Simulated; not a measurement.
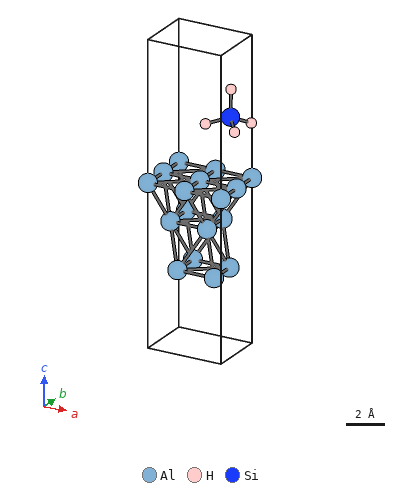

The structure (ball-and-stick view of the cell of the calculation, with the vacuum cut short, seen slightly off an axis). An atom can appear more than once, as a periodic image.

Single-point calculation of Al12SiH4

The run: single-point calculation of Al12SiH4 (slab, 17 atoms in the cell). Method and program: DFT PBE+D3(BJ), scalar-relativistic, plane waves, PAW, no spin polarisation.

The structure derives from an entry of the Crystallography Open Database. It belongs to a series of runs on one base structure; here: the whole at its places in the relaxed adsorbed structure.

Input
```yaml
crystal:
  lattice:
    - [5.6324246419, 0.0, 0.0]
    - [-2.816212321, 4.8778228248, 0.0]
    - [0.0, 0.0, 24.5850554625]
  atoms:
    - { symbol: Al, position: [0.3333333333, 0.1666666667, 0.3254009336] }
    - { symbol: Al, position: [0.3333333333, 0.6666666667, 0.3254009336] }
    - { symbol: Al, position: [0.8333333333, 0.1666666667, 0.3254009336] }
    - { symbol: Al, position: [0.8333333333, 0.6666666667, 0.3254009336] }
    - { symbol: Al, position: [0.6668738317, 0.3332857372, 0.4187756745] }
    - { symbol: Al, position: [0.666837016, 0.8332679254, 0.4187824497] }
    - { symbol: Al, position: [0.1668686801, 0.3332992274, 0.4186989441] }
    - { symbol: Al, position: [0.1668712588, 0.8333167624, 0.4187628478] }
    - { symbol: Al, position: [0.0005479301, 0.4997891493, 0.5120918301] }
    - { symbol: Al, position: [0.0005173794, 0.0002098133, 0.5121067474] }
    - { symbol: Al, position: [0.5001274622, 0.4997672865, 0.5121687794] }
    - { symbol: Al, position: [0.5004076589, -8.30795e-05, 0.512187245] }
    - { symbol: H, position: [-0.1467695021, 0.6689612127, 0.7160768404] }
    - { symbol: Si, position: [-0.1527287895, 0.6678652714, 0.6552072954] }
    - { symbol: H, position: [-0.0288625069, 0.5045125017, 0.6342066934] }
    - { symbol: H, position: [-0.4432795146, 0.5415476782, 0.6361006907] }
    - { symbol: H, position: [0.0084579676, 0.9561451396, 0.6348626908] }
basis:
  ecutwfc: 420
kpoints:
  mp_grid: { grid: [4, 4, 1] }
hamiltonian:
  xc: pbe
  dispersion: d3bj
scf:
  occupations: { method: gaussian, width: 0.1 }
output:
  forces: true
  eigenvalues: true
  write_density: true
  volumetric_format: npy
efield:
  axis: 3
  dipole_correction: true
  ramp_width: 0.04
```

Launched with:
```bash
dft run input.yaml --threads 4 --pin off --max-ram 10240MiB --backend cpu --events-out ev --progress --plain --runs-dir out
```

The program's output
```
Engine: dft, aarch64-unknown-linux-gnu
Pseudopotentials: kind: paw
Pseudopotential: Al, paw, valence charge 3, recommended cutoff 420 eV (normal), Al.paw
Pseudopotential: H, paw, valence charge 1, recommended cutoff 420 eV (normal), H.paw
Pseudopotential: Si, paw, valence charge 4, recommended cutoff 420 eV (normal), Si.paw
Functional definition: PBE
  parameter kappa = 0.804
  parameter beta = 0.06672455060314922
  exchange = pbe_x(kappa = kappa, mu = beta*pi^2/3)
  correlation = pbe_c(beta = beta)
Crystal: 17 atoms, lattice volume = 675.449 Å³
Basis set: ecut = 420 eV, 13235 PW (Γ), exchange–correlation on 80×80×360 points (8 copies of the dense FFT grid, shifted against one another)
Bands: 39, of which v1, the nominal top of the filled ones, is band 22 counted from 1 (21 counted from 0)
Symmetry: 1 space group operations
Space group: P1 (ITA 1), of the structure as read, at distance tolerance 8.8e-5 Å
k-points: 10 of 16 (time reversal used)
Non-local potential: Al, projectors of the file, l = 0: 2, l = 1: 2, l = 2: 1
Non-local potential: H, projectors of the file, l = 0: 2, l = 1: 1
Non-local potential: Si, projectors of the file, l = 0: 2, l = 1: 2, l = 2: 2
PAW form: soft (Blöchl's): semilocal exchange-correlation on the pseudo side does not see the compensation charge
PAW one-centre angular grid: Al, 110 points (default); XC on 64 Gauss nodes
PAW one-centre angular grid: H, 110 points (default); XC on 64 Gauss nodes
PAW one-centre angular grid: Si, 110 points (default); XC on 64 Gauss nodes
Initial density: superposition of atomic densities (neutral atoms: chi_scale 0, normalization atom), corrected by the library's trained network
Initial wavefunctions: pseudopotential atomic-orbital guess
Functional: x = pbe(κ = 0.804, μ = 0.2195149727645171), c = pbe(β = 0.06672455060314922)
SCF iter   1: F=—  HF=-7149.961374 eV  |F-HF|=—  |Δ(HF+E_count)|=         —  Δρ=2.37e-3  dr2=5.44e-1  ethr=1.77e-3  p=-0.084 e·Å  D=-2.26e-2 V/Å  ΔV_dip=0.56 eV  dr2_dipole=7.87e-2  V_vac-E_F(+/−)=4.46/3.90 eV  ⟨swp⟩=13.2  Hψ=2801  notcnv=0
efield: sawtooth ramp at fractional position 0.0007 (placed from the atoms, in the widest stretch of the axis that holds none; the zero of the levels goes with the place), width 0.0400; the density the first Hamiltonian is built on has a dipole p = -0.084 e·Å; the dipole correction subtracts the counter field D = -2.26e-2 V/Å, which shifts the + side's vacuum level by +0.56 eV against the − side's; the planar-averaged density in the ramp window peaks in size at 1.1e-5 e/Å³
preconditioner: auto → LDOS  [insulator: Δε(μ)=0.272 eV  Ē_g=7.108 eV  σ=0.100 eV  W_gap=0.66  n_scr=66 (ndim 8)  ℏωp=9.5 eV  f_vac=0.512  D(μ)=3.91/eV (n_scr^D=8)  ε∞_Penn≈2.8  β→1.0]
SCF iter   2: F=—  HF=-7149.891583 eV  |F-HF|=—  |Δ(HF+E_count)|=   6.98e-2  Δρ=2.00e-3  dr2=1.22e-1  ethr=1.24e-3  p=0.013 e·Å  D=3.48e-3 V/Å  ΔV_dip=-0.09 eV  dr2_dipole=4.06e-4  V_vac-E_F(+/−)=3.82/3.90 eV  ⟨swp⟩=3.6  Hψ=736  notcnv=0  defer=98
SCF iter   3: F=—  HF=-7149.873214 eV  |F-HF|=—  |Δ(HF+E_count)|=   1.84e-2  Δρ=4.17e-4  dr2=1.32e-2  ethr=2.77e-4  p=0.014 e·Å  D=3.74e-3 V/Å  ΔV_dip=-0.09 eV  dr2_dipole=1.01e-4  V_vac-E_F(+/−)=3.82/3.91 eV  ⟨swp⟩=2.4  Hψ=585  notcnv=0  defer=96
SCF iter   4: F=—  HF=-7149.871466 eV  |F-HF|=—  |Δ(HF+E_count)|=   1.75e-3  Δρ=1.13e-4  dr2=3.78e-4  ethr=3.00e-5  p=0.022 e·Å  D=5.94e-3 V/Å  ΔV_dip=-0.15 eV  dr2_dipole=1.89e-5  V_vac-E_F(+/−)=3.74/3.88 eV  ⟨swp⟩=2.0  Hψ=401  notcnv=0  defer=96
SCF iter   5: F=—  HF=-7149.871460 eV  |F-HF|=—  |Δ(HF+E_count)|=   5.72e-6  Δρ=5.94e-5  dr2=3.49e-4  ethr=8.59e-7  p=0.022 e·Å  D=5.90e-3 V/Å  ΔV_dip=-0.15 eV  dr2_dipole=5.73e-5  V_vac-E_F(+/−)=3.73/3.87 eV  ⟨swp⟩=2.0  Hψ=520  notcnv=0  defer=96
SCF iter   6: F=—  HF=-7149.871444 eV  |F-HF|=—  |Δ(HF+E_count)|=   1.62e-5  Δρ=1.48e-5  dr2=8.42e-6  ethr=7.94e-7  p=0.022 e·Å  D=5.95e-3 V/Å  ΔV_dip=-0.15 eV  dr2_dipole=5.51e-7  V_vac-E_F(+/−)=3.72/3.87 eV  ⟨swp⟩=1.0  Hψ=292  notcnv=0  defer=96
SCF iter   7: F=—  HF=-7149.871435 eV  |F-HF|=—  |Δ(HF+E_count)|=   9.30e-6  Δρ=6.63e-6  dr2=6.25e-7  ethr=1.91e-8  p=0.023 e·Å  D=6.04e-3 V/Å  ΔV_dip=-0.15 eV  dr2_dipole=2.32e-8  V_vac-E_F(+/−)=3.72/3.87 eV  ⟨swp⟩=2.0  Hψ=545  notcnv=0  defer=96
SCF iter   8: F=-7149.871435 eV  HF=-7149.871435 eV  |F-HF|=4.87e-9  |Δ(HF+E_count)|=   1.25e-7  Δρ=1.55e-6  dr2=6.88e-8  ethr=2.27e-10  p=0.022 e·Å  D=5.99e-3 V/Å  ΔV_dip=-0.15 eV  dr2_dipole=5.83e-9  V_vac-E_F(+/−)=3.72/3.87 eV  ⟨swp⟩=30.0  Hψ=3365  notcnv=0
SCF 1 converged in 8 iterations: F = -7149.871435 eV  dr2 = 6.88e-8
  greatest PAW one-centre occupation: 0.632 electrons in one spin orbital (limit 2), on the Si atom at site 13 (counted from 0), in its partial waves of l = 0
SCF converged after 8 iterations
Free energy (F): -7149.871435 eV
Harris-Foulkes:  -7149.871435 eV  (|F-HF|=4.87e-9)
Internal energy: -7149.850767 eV  (E = F + TS)
E sigma→0 (E₀):  -7149.861101 eV
Entropy (-TS):   -0.020668 eV (-1.216 meV/atom)
Fermi energy:    0.124419 eV
Dipole field:    D = 0.006046 V/Å  (p = 0.022566 e·Å, saw-weighted, corrected)
Work function:   Φ+ = 3.7209 eV   Φ− = 3.8695 eV
Levels:          The Fermi level and band energies are counted from a zero that moves with the ramp; work functions are not
--- Per-component energies (eV) ---
  E_band       = -195.787070
  E_kinetic    = 359.604943
  E_local      = -9605.203203  (includes V_loc(G=0)·N_el)
  E_nonlocal   = 159.224593
  E_hartree    = 4686.007545
  E_xc         = -561.928427
  E_vxc        = -432.166572  (∫ρ·V_xc dr)
  E_paw        = -6123.559252  (= ΣΔE_a)
  E_vpaw       = -49.638705  (= ΣTr[D̂ρ^β])
  E_aug_tail   = -0.004994  (compensation charges beyond the density's cutoff)
  E_efield     = 0.000068  (sawtooth field / dipole correction)
  E_vefield    = 0.385814  (∫n·V_field dr)
  E_ewald      = 3939.185857
  E_disp       = -3.177897  (pairwise vdW)
  E_smearing   = -0.020668  (= −TS)
  E_closure    = -0.000000  (closes the sum)
  Σ components = -7149.871435   (vs F -7149.871435, Δ=0.00e0)
--- Forces (eV/Å), atoms counted from 1 ---
  atom   1  Al    -0.00238888     0.00078939    -0.00237701
  atom   2  Al     0.00092245    -0.00360610    -0.00249877
  atom   3  Al     0.00360025     0.00237634    -0.00239290
  atom   4  Al     0.00064190    -0.00014682    -0.00210472
  atom   5  Al    -0.00021273    -0.00011372     0.00064589
  atom   6  Al    -0.00022966     0.00000483     0.00047662
  atom   7  Al     0.00025143     0.00013716     0.00041909
  atom   8  Al     0.00025339     0.00013314     0.00073073
  atom   9  Al    -0.00013327     0.00034565     0.00206394
  atom  10  Al     0.00003520    -0.00012321     0.00238038
  atom  11  Al    -0.00010770     0.00014883     0.00116577
  atom  12  Al    -0.00019016     0.00007789     0.00176364
  atom  13  H     -0.00279275    -0.00383919    -0.01478282
  atom  14  Si    -0.00029416    -0.02208341    -0.02579270
  atom  15  H     -0.03384312     0.02606030     0.01725230
  atom  16  H      0.03862937     0.02105695     0.01767547
  atom  17  H     -0.00414179    -0.02121519     0.00524994
  max |Σ_I F_I| component: 1.25e-4 eV/Å
--- Band table (eV; the first three rows and the last of 10) ---
  k-point 0: bands = ["-10.6972", "-9.7909", "-8.9867", "-6.2958", "-4.8152", "-4.7459", "-4.7373", "-4.6599", "-4.6501", "-4.6455", "-4.6128", "-4.5673", "-4.5631", "-3.3013", "-3.2892", "-3.2876", "-3.0247", "-2.7049", "-2.6998", "-2.6967", "-0.3459", "-0.3158", "-0.3119", "-0.0964", "-0.0758", "-0.0740", "0.5623", "2.1844", "2.5830", "2.5870", "2.6599", "2.6887", "2.6900", "2.8877", "3.3238", "3.7391", "4.0896", "4.1048", "4.3682"]
  k-point 1: bands = ["-10.3126", "-9.7389", "-8.6145", "-7.2519", "-5.9383", "-5.7554", "-5.7535", "-5.6263", "-4.8560", "-4.7288", "-4.7116", "-4.1182", "-4.0928", "-2.9193", "-2.8588", "-2.8567", "-2.6759", "-1.5339", "-1.5184", "-1.2685", "-0.8809", "-0.8670", "0.1535", "0.3993", "0.9125", "1.3609", "1.3828", "1.6122", "1.7016", "2.8764", "3.0427", "3.1102", "3.1188", "3.4679", "3.5915", "3.8241", "3.9865", "4.1642", "4.4297"]
  k-point 2: bands = ["-9.7056", "-9.1524", "-9.1424", "-7.4912", "-7.4803", "-6.1271", "-6.1253", "-5.2016", "-5.0131", "-4.7886", "-4.5896", "-4.5220", "-4.4105", "-4.4009", "-1.9178", "-1.8898", "-1.6384", "-1.6195", "-0.3714", "-0.3687", "-0.0552", "-0.0461", "1.0314", "1.0527", "1.2725", "1.3537", "1.7492", "1.7873", "1.8178", "1.8194", "2.8431", "2.8683", "3.1325", "3.8680", "3.9653", "4.1881", "4.2133", "4.2864", "4.3154"]
  k-point 9: bands = ["-9.7056", "-9.1525", "-9.1423", "-7.4913", "-7.4803", "-6.1271", "-6.1254", "-5.1987", "-5.0152", "-4.7903", "-4.5880", "-4.5224", "-4.4077", "-4.4046", "-1.9173", "-1.8900", "-1.6360", "-1.6213", "-0.3719", "-0.3691", "-0.0558", "-0.0466", "1.0298", "1.0518", "1.2738", "1.3536", "1.7505", "1.7873", "1.8191", "1.8198", "2.8446", "2.8694", "3.1314", "3.8786", "3.9575", "4.1912", "4.2156", "4.2872", "4.3188"]
```

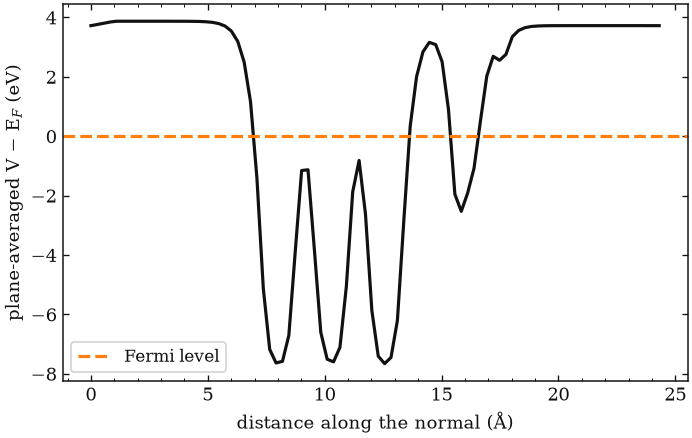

Plane average of the electrostatic potential energy of an electron across the cell, from the Fermi level. The vacuum level lies 3.72 eV above the Fermi level on the upper side and 3.87 eV on the lower.

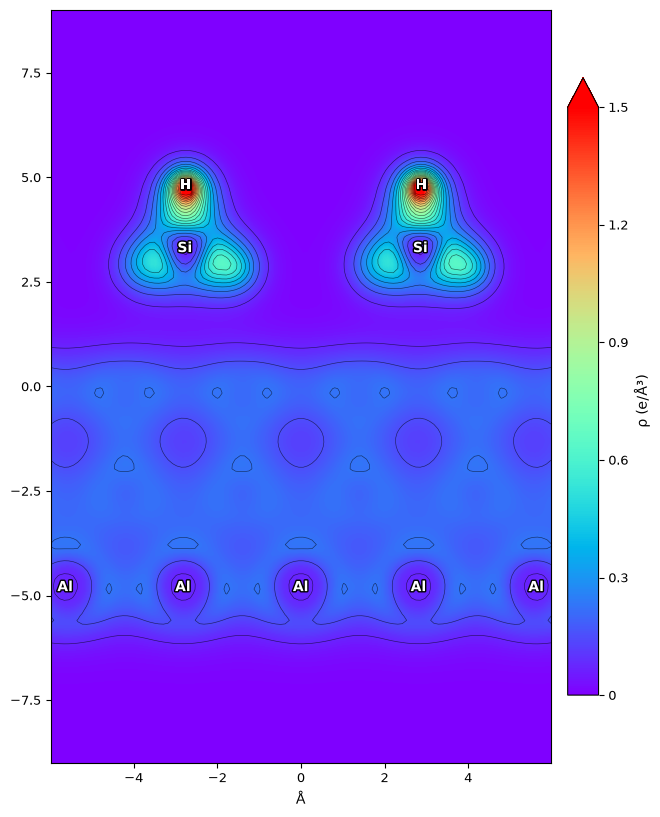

Valence charge density (pseudo) on the (11̄0) plane of the calculation cell, a cut from vacuum to vacuum. Atoms in the plane: Al, H and Si. Si–H (1.50 Å): ρ at the midpoint is about 0.73 e/Å³. Al–Al (2.82 Å): the density is about 0.21 e/Å³ at the midpoint. The density dies away to nearly zero in the vacuum. In a PAW calculation such maps are meaningful between the atoms, not at the nuclei.

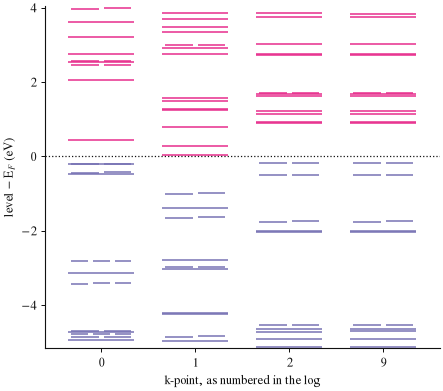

Kohn–Sham levels near the Fermi level (dotted) at the few k-points that the log prints; levels within 0.02 eV of each other stand side by side. The system is metallic on the full mesh.

Key numbers

```csv
quantity,value
outcome,converged
electrons treated,44
free energy,−7149.8714 eV
"work function, top face",3.72 eV
"work function, bottom face",3.87 eV
Fermi energy,0.124 eV
gap on the k-point mesh,none (metallic)
work function (upper face),3.72 eV
largest force (length of the vector),0.047 eV/Å
hardware,"4 threads of Arm Neoverse V1, 24 GiB of memory available, shared host"
wall time,7.1 s (CPU time 27 s)
peak memory,1 GiB
```
